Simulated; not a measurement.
**BaIBr: a changed input and its effect**

System: BaIBr (12 atoms in the cell).
Method of the first run: Kohn-Sham DFT of a periodic cell, PBEsol, built-in PAW, no spin polarisation.

The structure derives from a Materials Project entry. Text and figures count atoms from 1; the logs count them from 0 in places.

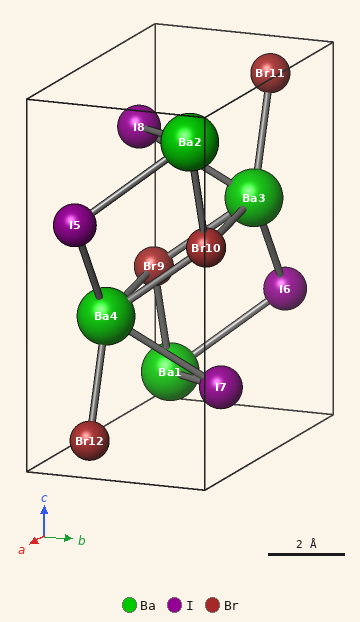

**Figure 1.** The structure as given in the input (ball-and-stick view of the cell of the calculation, seen slightly off an axis; atoms are numbered from 1 in the order of the input).

**The input, the first run**
```yaml
crystal:
  lattice:
    - [8.81446039, 0.0, 0.0]
    - [0.0, 5.12429103, 0.0]
    - [0.0, 0.0, 10.19167839]
  atoms:
    - { symbol: Ba, position: [0.22882454, 0.25, 0.12486297] }
    - { symbol: Ba, position: [0.77117546, 0.75, 0.87513703] }
    - { symbol: Ba, position: [0.27117546, 0.75, 0.62486297] }
    - { symbol: Ba, position: [0.72882454, 0.25, 0.37513703] }
    - { symbol: I, position: [0.97161056, 0.25, 0.66822345] }
    - { symbol: I, position: [0.02838944, 0.75, 0.33177655] }
    - { symbol: I, position: [0.52838944, 0.75, 0.16822345] }
    - { symbol: I, position: [0.47161056, 0.25, 0.83177655] }
    - { symbol: Br, position: [0.3564719, 0.25, 0.43331415] }
    - { symbol: Br, position: [0.6435281, 0.75, 0.56668585] }
    - { symbol: Br, position: [0.1435281, 0.75, 0.93331415] }
    - { symbol: Br, position: [0.8564719, 0.25, 0.06668585] }
hamiltonian:
  xc: pbesol
  pseudopotentials: { kind: paw }
kpoints:
  mp_grid: { grid: [3, 5, 3] }
scf:
  occupations: { method: fermi_dirac, width: 0.05 }
output:
  forces: true
  stress: true
  eigenvalues: true
```

Launched with:
```bash
dft run input.yaml --threads 4 --pin off --max-ram 11264MiB --backend cpu --events-out ev --progress --plain --runs-dir out
```

Hardware: 4 threads of Arm Neoverse V2, 24 GiB of memory available, shared host.

**Output, shortened to warnings, some set-up lines, iterations and results (the first run)**
```
Basis set: ecut = 420 eV, 8947 PW (Γ), exchange–correlation on 120×72×144 points (8 copies of the dense FFT grid, shifted against one another)
Symmetry: 8 space group operations
k-points: 12 of 45
Initial density: superposition of atomic densities (neutral atoms: chi_scale 0, normalization atom), corrected by the library's trained network
[...]
SCF iter   1: F=—  HF=-64150.226633 eV  |F-HF|=—  |Δ(HF+E_count)|=         —  Δρ=2.02e-3  dr2=2.55e-2  ethr=1.77e-3  ⟨swp⟩=13.8  Hψ=5930  notcnv=0
SCF iter   2: F=—  HF=-64150.225709 eV  |F-HF|=—  |Δ(HF+E_count)|=   9.24e-4  Δρ=1.07e-3  dr2=6.25e-3  ethr=1.88e-5  ⟨swp⟩=2.3  Hψ=2024  notcnv=0  defer=34
SCF iter   3: F=—  HF=-64150.227034 eV  |F-HF|=—  |Δ(HF+E_count)|=   1.32e-3  Δρ=2.22e-4  dr2=1.96e-4  ethr=4.60e-6  ⟨swp⟩=2.0  Hψ=1239  notcnv=0  defer=20
SCF iter   4: F=—  HF=-64150.227203 eV  |F-HF|=—  |Δ(HF+E_count)|=   1.69e-4  Δρ=5.31e-5  dr2=1.33e-5  ethr=1.44e-7  ⟨swp⟩=2.0  Hψ=1661  notcnv=0  defer=20
SCF iter   5: F=—  HF=-64150.227285 eV  |F-HF|=—  |Δ(HF+E_count)|=   8.18e-5  Δρ=9.88e-6  dr2=5.03e-7  ethr=9.79e-9  ⟨swp⟩=2.0  Hψ=1393  notcnv=0  defer=20
SCF iter   6: F=-64150.227286 eV  HF=-64150.227286 eV  |F-HF|=6.45e-8  |Δ(HF+E_count)|=   8.26e-7  Δρ=2.66e-6  dr2=3.71e-8  ethr=7.35e-11  ⟨swp⟩=13.8  Hψ=5345  notcnv=0
SCF 1 converged in 6 iterations: F = -64150.227286 eV  dr2 = 3.71e-8
SCF converged after 6 iterations
Free energy (F): -64150.227286 eV
Harris-Foulkes:  -64150.227286 eV  (|F-HF|=6.45e-8)
Internal energy: -64150.227286 eV  (E = F + TS)
E sigma→0 (E₀):  -64150.227286 eV
Fermi energy:    6.653334 eV
--- Per-component energies (eV) ---
  E_band       = -1807.042827
  E_kinetic    = 1960.457924
  E_local      = -10554.503603  (includes V_loc(G=0)·N_el)
  E_nonlocal   = 160.573283
  E_hartree    = 4982.649245
  E_xc         = -2223.050647
  E_vxc        = -1472.479179  (∫ρ·V_xc dr)
  E_paw        = -48321.244214  (= ΣΔE_a)
  E_vpaw       = -1866.392494  (= ΣTr[D̂ρ^β])
  E_aug_tail   = 0.000068  (compensation charges beyond the density's cutoff)
  E_ewald      = -10157.732725
  E_core_change = 2.623382  (= ΣΔE_core)
  E_smearing   = -0.000000  (= −TS)
  E_closure    = -0.000000  (closes the sum)
  Σ components = -64150.227286   (vs F -64150.227286, Δ=0.00e0)
--- Forces (eV/Å), atoms counted from 1 ---
  atom   1  Ba    -0.02881713     0.00000000    -0.03467031
  atom   2  Ba     0.02881713     0.00000000     0.03467031
  atom   3  Ba     0.02881713    -0.00000000    -0.03467031
  atom   4  Ba    -0.02881713     0.00000000     0.03467031
  atom   5  I     -0.00334353     0.00000000     0.00152245
  atom   6  I      0.00334353    -0.00000000    -0.00152245
  atom   7  I      0.00334353    -0.00000000     0.00152245
  atom   8  I     -0.00334353     0.00000000    -0.00152245
  atom   9  Br     0.01178650    -0.00000000     0.01379089
  atom  10  Br    -0.01178650     0.00000000    -0.01379089
  atom  11  Br    -0.01178650     0.00000000     0.01379089
  atom  12  Br     0.01178650     0.00000000    -0.01379089
  max |Σ_I F_I| component: 3.47e-18 eV/Å
--- Stress (GPa, compression-positive) ---
       -1.728719       0.000000      -0.000000
        0.000000      -1.764360      -0.000000
       -0.000000      -0.000000      -1.828223
  P = ⅓ Tr σ = -1.7738 GPa (-17.738 kbar)
```

For the second run the input was changed thus:
```diff
-    - { symbol: Ba, position: [0.22882454, 0.25, 0.12486297] }
-    - { symbol: Ba, position: [0.77117546, 0.75, 0.87513703] }
-    - { symbol: Ba, position: [0.27117546, 0.75, 0.62486297] }
-    - { symbol: Ba, position: [0.72882454, 0.25, 0.37513703] }
-    - { symbol: I, position: [0.97161056, 0.25, 0.66822345] }
-    - { symbol: I, position: [0.02838944, 0.75, 0.33177655] }
-    - { symbol: I, position: [0.52838944, 0.75, 0.16822345] }
-    - { symbol: I, position: [0.47161056, 0.25, 0.83177655] }
-    - { symbol: Br, position: [0.3564719, 0.25, 0.43331415] }
-    - { symbol: Br, position: [0.6435281, 0.75, 0.56668585] }
-    - { symbol: Br, position: [0.1435281, 0.75, 0.93331415] }
-    - { symbol: Br, position: [0.8564719, 0.25, 0.06668585] }
+    - { symbol: Ba, position: [0.231596, 0.246408, 0.120824] }
+    - { symbol: Ba, position: [0.76715, 0.759543, 0.877017] }
+    - { symbol: Ba, position: [0.263844, 0.755295, 0.629089] }
+    - { symbol: Ba, position: [0.722991, 0.25273, 0.375345] }
+    - { symbol: I, position: [0.976196, 0.250178, 0.668751] }
+    - { symbol: I, position: [0.03358, 0.747571, 0.328656] }
+    - { symbol: I, position: [0.531782, 0.740885, 0.171021] }
+    - { symbol: I, position: [0.471596, 0.253524, 0.828401] }
+    - { symbol: Br, position: [0.357786, 0.247303, 0.435023] }
+    - { symbol: Br, position: [0.639517, 0.754857, 0.569104] }
+    - { symbol: Br, position: [0.137644, 0.739016, 0.928336] }
+    - { symbol: Br, position: [0.865049, 0.250843, 0.064389] }
```

Predict how the results change.

With the same functional and potentials, the second run lies 3.7 meV per atom higher. The gap on the mesh goes from 3.43 to 3.39 eV. The largest force goes from 0.045 to 0.270 eV/Å. The number of SCF iterations is the same. The irreducible k-points go from 12 to 23. On the same kind of shared host the second run took about 3.4 times as long.

**Output, shortened to warnings, some set-up lines, iterations and results (the second run)**
```
Basis set: ecut = 420 eV, 8947 PW (Γ), exchange–correlation on 120×72×144 points (8 copies of the dense FFT grid, shifted against one another)
Symmetry: 1 space group operations
k-points: 23 of 45 (time reversal used)
Initial density: superposition of atomic densities (neutral atoms: chi_scale 0, normalization atom), corrected by the library's trained network
[...]
SCF iter   1: F=—  HF=-64150.181448 eV  |F-HF|=—  |Δ(HF+E_count)|=         —  Δρ=2.01e-3  dr2=2.49e-2  ethr=1.77e-3  ⟨swp⟩=14.2  Hψ=11495  notcnv=0
SCF iter   2: F=—  HF=-64150.180672 eV  |F-HF|=—  |Δ(HF+E_count)|=   7.76e-4  Δρ=1.07e-3  dr2=6.12e-3  ethr=1.83e-5  ⟨swp⟩=2.5  Hψ=4009  notcnv=0  defer=73
SCF iter   3: F=—  HF=-64150.182041 eV  |F-HF|=—  |Δ(HF+E_count)|=   1.37e-3  Δρ=2.21e-4  dr2=1.97e-4  ethr=4.50e-6  ⟨swp⟩=2.1  Hψ=2470  notcnv=0  defer=43
SCF iter   4: F=—  HF=-64150.182210 eV  |F-HF|=—  |Δ(HF+E_count)|=   1.70e-4  Δρ=5.16e-5  dr2=1.27e-5  ethr=1.45e-7  ⟨swp⟩=2.1  Hψ=2953  notcnv=0  defer=43
SCF iter   5: F=—  HF=-64150.182291 eV  |F-HF|=—  |Δ(HF+E_count)|=   8.05e-5  Δρ=1.01e-5  dr2=5.00e-7  ethr=9.36e-9  ⟨swp⟩=2.0  Hψ=2752  notcnv=0  defer=43
SCF iter   6: F=-64150.182292 eV  HF=-64150.182292 eV  |F-HF|=6.25e-8  |Δ(HF+E_count)|=   8.50e-7  Δρ=2.67e-6  dr2=3.87e-8  ethr=7.35e-11  ⟨swp⟩=13.8  Hψ=10184  notcnv=0
SCF 1 converged in 6 iterations: F = -64150.182292 eV  dr2 = 3.87e-8
SCF converged after 6 iterations
Free energy (F): -64150.182292 eV
Harris-Foulkes:  -64150.182292 eV  (|F-HF|=6.25e-8)
Internal energy: -64150.182292 eV  (E = F + TS)
E sigma→0 (E₀):  -64150.182292 eV
Fermi energy:    6.647979 eV
--- Per-component energies (eV) ---
  E_band       = -1807.407355
  E_kinetic    = 1960.658029
  E_local      = -10550.400716  (includes V_loc(G=0)·N_el)
  E_nonlocal   = 160.627617
  E_hartree    = 4980.360095
  E_xc         = -2223.121765
  E_vxc        = -1472.574605  (∫ρ·V_xc dr)
  E_paw        = -48321.279670  (= ΣΔE_a)
  E_vpaw       = -1866.441741  (= ΣTr[D̂ρ^β])
  E_aug_tail   = 0.000067  (compensation charges beyond the density's cutoff)
  E_ewald      = -10159.649330
  E_core_change = 2.623382  (= ΣΔE_core)
  E_smearing   = -0.000000  (= −TS)
  E_closure    = -0.000000  (closes the sum)
  Σ components = -64150.182292   (vs F -64150.182292, Δ=0.00e0)
--- Forces (eV/Å), atoms counted from 1 ---
  atom   1  Ba    -0.06022885    -0.03909342     0.05674540
  atom   2  Ba     0.07430273    -0.06734111    -0.00765942
  atom   3  Ba     0.13551665    -0.05362729    -0.22687441
  atom   4  Ba     0.12372411    -0.01339590     0.06528154
  atom   5  I     -0.12809037     0.00040607    -0.04998342
  atom   6  I     -0.05823552     0.00956467     0.01828050
  atom   7  I     -0.02420844     0.05924524    -0.06563230
  atom   8  I     -0.01146792    -0.01973901     0.09818567
  atom   9  Br    -0.04245328     0.04591833    -0.03413786
  atom  10  Br     0.05403020    -0.03531976    -0.03946212
  atom  11  Br     0.09710939     0.11008740     0.15515808
  atom  12  Br    -0.16000112     0.00329780     0.03010731
  max |Σ_I F_I| component: 8.98e-6 eV/Å
--- Stress (GPa, compression-positive) ---
       -1.644275      -0.004192       0.014951
       -0.004192      -1.708266      -0.004024
        0.014951      -0.004024      -1.813115
  P = ⅓ Tr σ = -1.7219 GPa (-17.219 kbar)
```

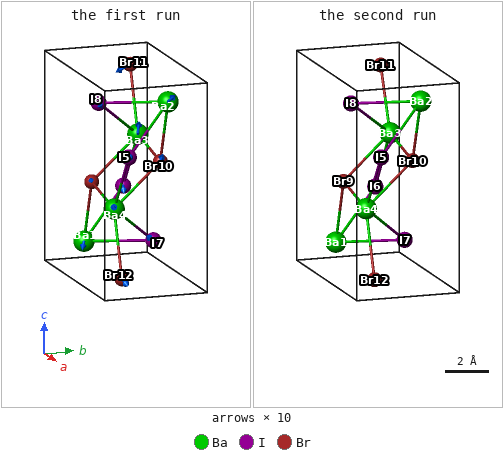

**Figure 2.** The two input geometries at one scale (ball-and-stick view of the cell of the calculation, seen slightly off an axis). The blue arrows on the first give the shifts of the atoms relative to the cell, with their mean removed, magnified 10 times. The atom that moves furthest is Br11 (0.089 Å). By element the largest moves are Br 0.089 Å, Ba 0.084 Å, I 0.064 Å. (The mean shift of all atoms is removed.) The cell doesn't change. Among the contacts that change: Ba3–I5 3.706 → 3.609 Å, Ba4–I7 3.759 → 3.665 Å, Ba4–I6 3.706 → 3.798 Å, Ba3–Br11 3.339 → 3.247 Å.

**The two runs side by side**

| quantity | the first run | the second run |
| --- | --- | --- |
| outcome | converged | converged |
| free energy per atom (eV) | −5345.8523 | −5345.8485 |
| gap on the mesh (eV) | 3.43 | 3.39 |
| pressure (GPa) | −1.77 | −1.72 |
| largest force (eV/Å) | 0.045 | 0.270 |
| SCF iterations | 6 | 6 |
| irreducible k-points | 12 | 23 |
| plane waves at Γ | 8947 | 8947 |
| wall time (shared host) | 7.6 s | 26 s |
